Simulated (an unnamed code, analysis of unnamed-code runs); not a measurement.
# MnSO4 (Cmcm): does an added hole stay on Mn?, part 2 of 2

Question: does an added hole stay on the Mn atom where it is started in MnSO4 (Cmcm), and if so, how high is the barrier for a hop to another Mn site nearby? Model: a cell of 48 host atoms.

unnamed code; plane-wave PAW DFT, PBEsol+U; relaxation of all atoms of a supercell at fixed charge in a uniform background; PAW set soft_1.

So far. Step 2 (The cell without the carrier): The largest displacement from an ideal site is 0.006 Å.

## 3. The hole on the first site

The nearest neighbour or neighbours of the site start displaced and the site's starting moment is changed by the carrier's spin, since a carrier doesn't trap itself in the undistorted lattice.

Input file A.relax/input.yaml:

```yaml
crystal:
  lattice:
    - [0.0, 8.12012319, 6.84789516]
    - [5.27984312, -1.4e-07, 6.84789533]
    - [5.27984312, 8.12012333, -1.7e-07]
  atoms:
    - { symbol: Mn, position: [-0.00023, 0.00018, -0.00013], spin: 5.0 }
    - { symbol: Mn, position: [-0.000185, 9.1e-05, 0.499776], spin: 5.0 }
    - { symbol: Mn, position: [0.499796, 0.500097, -0.000203], spin: 5.0 }
    - { symbol: Mn, position: [0.499794, 0.500148, 0.499862], spin: 4.0 }
    - { symbol: Mn, position: [0.249828, 0.250068, 0.249865], spin: -5.0 }
    - { symbol: Mn, position: [0.249746, 0.250184, 0.749868], spin: -5.0 }
    - { symbol: Mn, position: [0.749727, 0.750216, 0.249843], spin: -5.0 }
    - { symbol: Mn, position: [0.749822, 0.750082, 0.749801], spin: -5.0 }
    - { symbol: S, position: [0.05116, 0.698776, 0.301067] }
    - { symbol: S, position: [0.051166, 0.698839, 0.801063] }
    - { symbol: S, position: [0.551117, 0.198765, 0.301145] }
    - { symbol: S, position: [0.55116, 0.198751, 0.801091] }
    - { symbol: S, position: [0.448591, 0.80137, 0.198407] }
    - { symbol: S, position: [0.448491, 0.801413, 0.6985] }
    - { symbol: S, position: [0.948538, 0.301439, 0.198476] }
    - { symbol: S, position: [0.948534, 0.301383, 0.698457] }
    - { symbol: O, position: [0.009655, 0.240306, 0.028369] }
    - { symbol: O, position: [0.009723, 0.240173, 0.528355] }
    - { symbol: O, position: [0.509789, 0.74012, 0.028319] }
    - { symbol: O, position: [0.509301, 0.729539, 0.526999] }
    - { symbol: O, position: [0.49008, 0.270954, 0.472608] }
    - { symbol: O, position: [0.489783, 0.260072, 0.971237] }
    - { symbol: O, position: [0.989752, 0.760138, 0.471209] }
    - { symbol: O, position: [0.989725, 0.76026, 0.971189] }
    - { symbol: O, position: [0.22126, 0.528655, 0.239897] }
    - { symbol: O, position: [0.233736, 0.527345, 0.729171] }
    - { symbol: O, position: [0.721251, 0.028681, 0.239972] }
    - { symbol: O, position: [0.721283, 0.028653, 0.739866] }
    - { symbol: O, position: [0.278453, 0.971461, 0.259783] }
    - { symbol: O, position: [0.278379, 0.971535, 0.759925] }
    - { symbol: O, position: [0.765974, 0.472949, 0.270633] }
    - { symbol: O, position: [0.778419, 0.471499, 0.75982] }
    - { symbol: O, position: [0.087846, 0.342044, 0.157607] }
    - { symbol: O, position: [0.087778, 0.342106, 0.657592] }
    - { symbol: O, position: [0.58781, 0.842158, 0.157515] }
    - { symbol: O, position: [0.587736, 0.842094, 0.657678] }
    - { symbol: O, position: [0.092019, 0.837904, 0.161856] }
    - { symbol: O, position: [0.092047, 0.837928, 0.661799] }
    - { symbol: O, position: [0.591921, 0.337859, 0.161877] }
    - { symbol: O, position: [0.587673, 0.345556, 0.65425] }
    - { symbol: O, position: [0.412028, 0.157851, 0.341901] }
    - { symbol: O, position: [0.412061, 0.157921, 0.84177] }
    - { symbol: O, position: [0.912052, 0.657967, 0.341737] }
    - { symbol: O, position: [0.912077, 0.657993, 0.841735] }
    - { symbol: O, position: [0.412225, 0.654487, 0.345186] }
    - { symbol: O, position: [0.407794, 0.662141, 0.837573] }
    - { symbol: O, position: [0.907791, 0.162201, 0.337581] }
    - { symbol: O, position: [0.907798, 0.162184, 0.837606] }
total_charge: 1
basis:
  ecutwfc: 420
  xc_grid: 2
hamiltonian:
  xc: pbesol
  hubbard:
    sites: [{ species: Mn, l: d, u_eff: 4.5 }]
    projectors: ortho-atomic
  pseudopotentials: { kind: paw, paw: { folder: soft_1 }, xc_functional: pbe }
kpoints:
  mp_grid: { grid: [1, 1, 1] }
magnetization:
  spin_polarized: true
  initial_magnetization: -1
  spin_locking: { lock_magnetization: hard }
scf:
  occupations: { method: fermi_dirac, width: 0.01 }
  max_iter: 120
  lower_state_search: "off"
output:
  forces: true
relax:
  f_tol: 0.015
  max_steps: 70
  escape_saddle: false
checkpoint:
  write: "../A.relax.run"
  compress: false
  write_wavefunctions: true
  write_every: 100000
```

Started as:

```console
dft run input.yaml --threads 8 --pin off --max-ram 18841MiB --backend cpu --events-out ev --progress --plain --runs-dir out
```

Numbers of over 12 decimals in the logs are rounded to 6 here.

The program printed:

```text
[...]
Crystal: 48 atoms, lattice volume = 587.179 Å³
Basis set: ecut = 420 eV, 11465 PW (Γ), exchange–correlation on 144×120×144 points (8 copies of the dense FFT grid, shifted against one another)
Bands: 228, of which v1, the nominal top of the filled ones, is band 180 counted from 1 (179 counted from 0)
Symmetry: 1 space group operations
[...]
k-points: 1
[...]
Starting moments: Σ|m| = 39 μB on 8 of 48 sites
[...]
SCF iter   1: F=—  HF=-56042.363467 eV  |F-HF|=—  |Δ(HF+E_count)|=         —  Δρ=2.42e-1 (↑2.40e-1 ↓2.42e-1)  dr2=1.26e3  dr2_m=8.63e1  M=-1.000 μB ∫|m|=15.906 μB  β_m=0.30  ethr=3.10e-3  ⟨swp⟩=6.0  Hψ=2015  notcnv=0  defer=11
[...]
spin=Collinear: Kerker preconditioning applied to the charge; magnetization (m = ρ↑ − ρ↓) channel mixes plain (no charge-response kernel on spin).
SCF iter   2: F=—  HF=-55981.811326 eV  |F-HF|=—  |Δ(HF+E_count)|=    6.06e1  Δρ=7.36e-2 (↑7.07e-2 ↓7.36e-2)  dr2=8.42e1  dr2_m=4.18e0  M=-1.000 μB ∫|m|=38.150 μB  β_m=0.28  ethr=3.10e-3  ⟨swp⟩=4.0  Hψ=1272  notcnv=0  defer=70
[...]
SCF iter  15: F=-55964.607509 eV  HF=-55964.607509 eV  |F-HF|=1.44e-7  |Δ(HF+E_count)|=   5.86e-7  Δρ=1.21e-5 (↑1.21e-5 ↓5.32e-6)  dr2=1.14e-6  dr2_m=2.00e-7  M=-1.000 μB ∫|m|=39.045 μB  ethr=1.57e-9  ⟨swp⟩=4.0  Hψ=1306  notcnv=0
SCF 1 converged in 15 iterations: F = -55964.607509 eV  dr2 = 1.14e-6
[...]
relax step   1: F+E_penalty+E_count = -55964.60750884 eV  Δ(F+E_penalty+E_count) = +0.000e0 eV  max|allowed force component| = 1.583e0 eV/Å  Δτ_max = 0.0000 Å  (15 SCF iters, dr2 threshold 5.63e-6 eV, accepted)
[...]
relax step   2: F+E_penalty+E_count = -55964.91423693 eV  Δ(F+E_penalty+E_count) = -3.067e-1 eV  max|allowed force component| = 1.071e0 eV/Å  Δτ_max = 0.0397 Å  (6 SCF iters, dr2 threshold 1.00e-4 eV, accepted)
relax step   3: F+E_penalty+E_count = -55965.11408314 eV  Δ(F+E_penalty+E_count) = -1.998e-1 eV  max|allowed force component| = 1.287e-1 eV/Å  Δτ_max = 0.0565 Å  (9 SCF iters, dr2 threshold 7.16e-5 eV, accepted)
relax step   4: F+E_penalty+E_count = -55965.12063642 eV  Δ(F+E_penalty+E_count) = -6.553e-3 eV  max|allowed force component| = 1.526e-1 eV/Å  Δτ_max = 0.0094 Å  (11 SCF iters, dr2 threshold 1.03e-6 eV, accepted)
relax step   5: F+E_penalty+E_count = -55965.12479042 eV  Δ(F+E_penalty+E_count) = -4.154e-3 eV  max|allowed force component| = 9.520e-2 eV/Å  Δτ_max = 0.0100 Å  (10 SCF iters, dr2 threshold 1.46e-6 eV, accepted)
relax step   6: F+E_penalty+E_count = -55965.12803755 eV  Δ(F+E_penalty+E_count) = -3.247e-3 eV  max|allowed force component| = 1.335e-1 eV/Å  Δτ_max = 0.0146 Å  (12 SCF iters, dr2 threshold 3.53e-6 eV, accepted)
relax step   7: F+E_penalty+E_count = -55965.13318176 eV  Δ(F+E_penalty+E_count) = -5.144e-3 eV  max|allowed force component| = 1.659e-1 eV/Å  Δτ_max = 0.0241 Å  (11 SCF iters, dr2 threshold 6.94e-6 eV, accepted)
relax step   8: F+E_penalty+E_count = -55965.14944337 eV  Δ(F+E_penalty+E_count) = -1.626e-2 eV  max|allowed force component| = 3.364e-1 eV/Å  Δτ_max = 0.0323 Å  (9 SCF iters, dr2 threshold 2.75e-5 eV, accepted)
relax step   9: F+E_penalty+E_count = -55965.13286475 eV  Δ(F+E_penalty+E_count) = +1.658e-2 eV  max|allowed force component| = 3.450e-1 eV/Å  Δτ_max = 0.0698 Å  (6 SCF iters, dr2 threshold 1.00e-4 eV, rejected (line search))
relax step  10: F+E_penalty+E_count = -55965.16798042 eV  Δ(F+E_penalty+E_count) = -1.854e-2 eV  max|allowed force component| = 2.210e-1 eV/Å  Δτ_max = 0.0338 Å  (12 SCF iters, accepted)
relax step  11: F+E_penalty+E_count = -55965.17200089 eV  Δ(F+E_penalty+E_count) = -4.020e-3 eV  max|allowed force component| = 8.571e-2 eV/Å  Δτ_max = 0.0192 Å  (6 SCF iters, dr2 threshold 2.11e-5 eV, accepted)
relax step  12: F+E_penalty+E_count = -55965.17345804 eV  Δ(F+E_penalty+E_count) = -1.457e-3 eV  max|allowed force component| = 2.572e-2 eV/Å  Δτ_max = 0.0082 Å  (7 SCF iters, dr2 threshold 1.11e-6 eV, accepted)
relax step  13: F+E_penalty+E_count = -55965.17385031 eV  Δ(F+E_penalty+E_count) = -3.923e-4 eV  max|allowed force component| = 2.532e-2 eV/Å  Δτ_max = 0.0047 Å  (8 SCF iters, accepted)
relax step  14: F+E_penalty+E_count = -55965.17400013 eV  Δ(F+E_penalty+E_count) = -1.498e-4 eV  max|allowed force component| = 1.559e-2 eV/Å  Δτ_max = 0.0030 Å  (8 SCF iters, accepted)
SCF iter   1: F=—  HF=-55965.175163 eV  |F-HF|=—  |Δ(HF+E_count)|=         —  Δρ=3.18e-4 (↑3.18e-4 ↓2.05e-4)  dr2=7.89e-4  dr2_m=7.35e-5  M=-1.000 μB ∫|m|=39.531 μB  β_m=0.30  ethr=2.32e-6  ⟨swp⟩=4.5  Hψ=1129  notcnv=0  defer=84
[...]
SCF iter   7: F=-55965.174053 eV  HF=-55965.174053 eV  |F-HF|=1.12e-8  |Δ(HF+E_count)|=   1.99e-8  Δρ=2.48e-6 (↑2.48e-6 ↓1.41e-6)  dr2=5.86e-8  dr2_m=7.09e-9  M=-1.000 μB ∫|m|=39.531 μB  ethr=2.79e-11  ⟨swp⟩=3.0  Hψ=1716  notcnv=0
SCF 15 converged in 7 iterations: F = -55965.174053 eV  dr2 = 5.86e-8
relax step  15: F+E_penalty+E_count = -55965.17405310 eV  Δ(F+E_penalty+E_count) = -5.297e-5 eV  max|allowed force component| = 7.755e-3 eV/Å  Δτ_max = 0.0040 Å  (7 SCF iters, accepted)
NSCF: frozen V_eff on 1 k-points
[...]
SCF converged after 7 iterations
[...]
Magnetization: -1.0000 μB (179.0000 up, 180.0000 down)
Absolute magnetization: 39.5438 μB (∫|ρ↑−ρ↓|, with the PAW one-centre terms)
[...]
Per-site moments (μB) at R_I (Å): [(4.177688, 0.874838), (4.178465, 0.874877), (4.178359, 0.874866), [... 45 left out ...]
Free energy (F): -55965.174053 eV
[...]
Internal energy: -55965.173887 eV  (E = F + TS)
E sigma→0 (E₀):  -55965.173970 eV
Entropy (-TS):   -0.000166 eV (-0.003 meV/atom)
Fermi energy:    5.188847 (↑ 5.185317, ↓ 7.379963) eV
[...]
--- Forces (eV/Å), atoms counted from 1 ---
  atom   1  Mn     0.00079446    -0.00054160     0.00057800
  atom   2  Mn     0.00049384    -0.00075882     0.00085856
  [... 1 atom left out ...]
  atom   4  Mn    -0.00082537     0.00049534    -0.00056898
  [... 5 atoms left out ...]
  atom  10  S      0.00292907     0.00343045     0.00132572
  [... 2 atoms left out ...]
  atom  13  S     -0.00067089     0.00020713    -0.00347176
  [... 6 atoms left out ...]
  atom  20  O     -0.00259433    -0.00103760     0.00189409
  [... 2 atoms left out ...]
  atom  23  O      0.00197268     0.00338047    -0.00325626
  [... 2 atoms left out ...]
  atom  26  O      0.00033443     0.00001155    -0.00138090
  [... 2 atoms left out ...]
  atom  29  O     -0.00130262     0.00049716    -0.00059507
  [... 8 atoms left out ...]
  atom  38  O     -0.00040007    -0.00229821    -0.00164404
  [... 6 atoms left out ...]
  atom  45  O     -0.00017631    -0.00050639     0.00085044
  [... 3 atoms left out ...]
  max |Σ_I F_I| component: 6.59e-6 eV/Å
--- Band table (eV) ---
[...]
Occupation matrices written to <dir>
--- Relaxed structure (15 steps of the walk, 14 accepted, 0 SCFs on fresh bases) ---
  F+E_penalty+E_count = -55965.17405310 eV   max|allowed force component| = 7.755e-3 eV/Å
  atoms:
    - { symbol: Mn, position: [-0.000170, 6.688017728178525e-5, -0.000204] }
    - { symbol: Mn, position: [-0.000180, 5.818600900733278e-5, 0.499809] }
    [... 1 atom left out ...]
    - { symbol: Mn, position: [0.499844, 0.500126, 0.499772] }
    [... 5 atoms left out ...]
    - { symbol: S, position: [0.053327, 0.700556, 0.799283] }
    [... 2 atoms left out ...]
    - { symbol: S, position: [0.446374, 0.799706, 0.200239] }
    [... 6 atoms left out ...]
    - { symbol: O, position: [0.507584, 0.738386, 0.529870] }
    [... 2 atoms left out ...]
    - { symbol: O, position: [0.992029, 0.761828, 0.469711] }
    [... 2 atoms left out ...]
    - { symbol: O, position: [0.223769, 0.530134, 0.738007] }
    [... 2 atoms left out ...]
    - { symbol: O, position: [0.275941, 0.970139, 0.261539] }
    [... 8 atoms left out ...]
    - { symbol: O, position: [0.094775, 0.839739, 0.660163] }
    [... 6 atoms left out ...]
    - { symbol: O, position: [0.404938, 0.660531, 0.339377] }
    [... 3 atoms left out ...]
```

It took 1.9 min on 8 threads of Arm Neoverse N1, shared host; peak memory 1.2 GiB; 14 min of CPU time.

The steps of the relaxation:

```
step  energy less that of the first step (eV)  largest force component (eV/Å)
   1                                   0.0000                          1.5829
   2                                  -0.3067                          1.0705
   3                                  -0.5066                          0.1287
   4                                  -0.5131                          0.1526
   5                                  -0.5173                          0.0952
   6                                  -0.5205                          0.1335
   7                                  -0.5257                          0.1659
   8                                  -0.5419                          0.3364
   9                                  -0.5254                          0.3450
  10                                  -0.5605                          0.2210
  11                                  -0.5645                          0.0857
  12                                  -0.5659                          0.0257
  13                                  -0.5663                          0.0253
  14                                  -0.5665                          0.0156
  15                                  -0.5665                          0.0078
```

Relaxation step 9 was tried and not accepted.

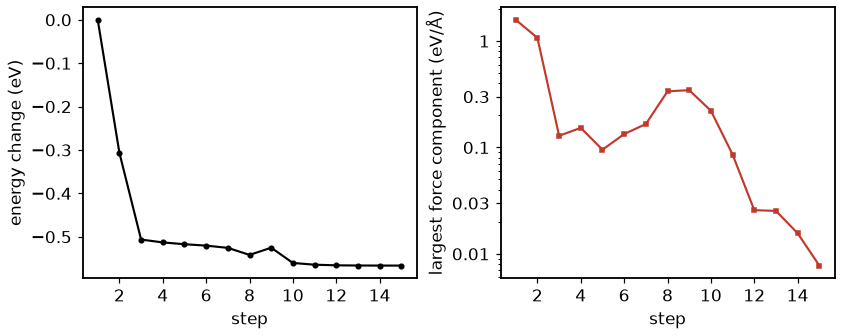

Energy and largest force along the relaxation.

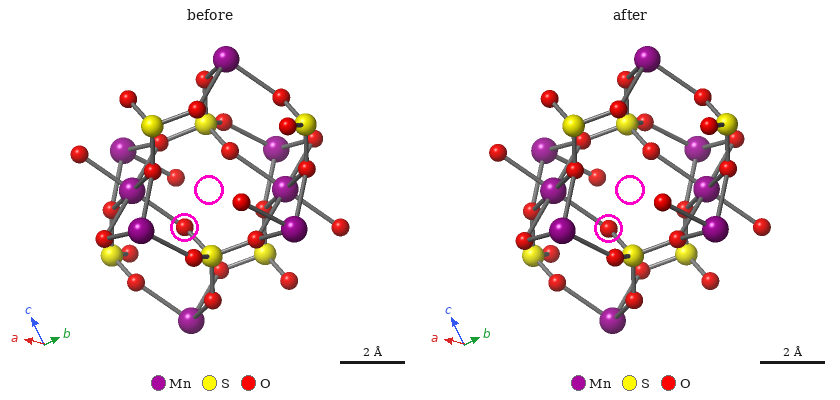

Before and after: the atoms that start within 5 Å of the centre. O45, which moves most, is ringed if it is among them. A ring with no atom in it marks the empty centre.

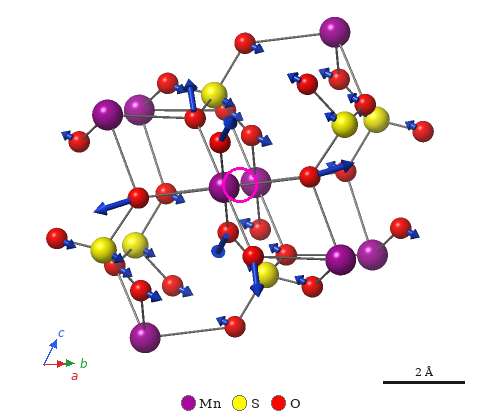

Displacements in the relaxation near the centre, exaggerated; the longest in the cell stands for 0.11 Å. A ring marks the centre wherever it is empty.

The atoms that moved most (Å):

```
atom      dx      dy      dz  length
 O45   0.001  -0.106  -0.009   0.107
 O40   0.001   0.105   0.008   0.106
 O31  -0.064   0.007   0.048   0.080
 O21  -0.063  -0.008  -0.049   0.080
 O20   0.062   0.009   0.049   0.079
 O26   0.061  -0.009  -0.049   0.079
 O39   0.001   0.009   0.032   0.034
 O47   0.000  -0.008  -0.032   0.033
```

The moves above count from the input, in which the site's nearest neighbours were already displaced; the distances below compare with the cell without the carrier.

Distances from Mn4 without and with the hole:

```csv
atom,without (Å),with (Å)
O45,2.12,2.12
O40,2.12,2.12
O26,2.24,2.22
O20,2.24,2.22
O21,2.25,2.22
O31,2.25,2.22
```

The largest changes of the moments are -0.05 μB on Mn1, -0.04 μB on Mn3 and -0.04 μB on Mn2. The carrier did not stay on the chosen site.

## 4. Outcome

```yaml
carrier_trapped_on_the_chosen_site: no
size_of_the_moment_change_on_that_site: 0.04 μB
```

In words: With PBEsol+U (4.5 eV) (Mn d 4.5 eV) the hole does not stay on the chosen Mn atom: it is spread over more than 30 atoms in effect, so no hop between such sites was computed. The magnetic order was assumed and need not be the ground state; parallel spins on neighbours help a carrier to spread. The search for lower electronic states was switched off. Another U, a hybrid or another start may give another answer. Limits: sampling at the zone centre alone can move energies of charged and open-shell states by tenths of an eV or more in cells of this size; the images are only 8.6 Å apart; gap and trapping depend on the U chosen (Mn d 4.5 eV).

[Logs are printed without paths, hosts, clocks, repeated set-up lines and the standing remarks that a program may print on its own settings, such as how far it seeks lower states.]

[Hosts, paths, dates, database ids (printed as entryN), source tags and the programs' standing remarks are cut or masked in the printed files.]
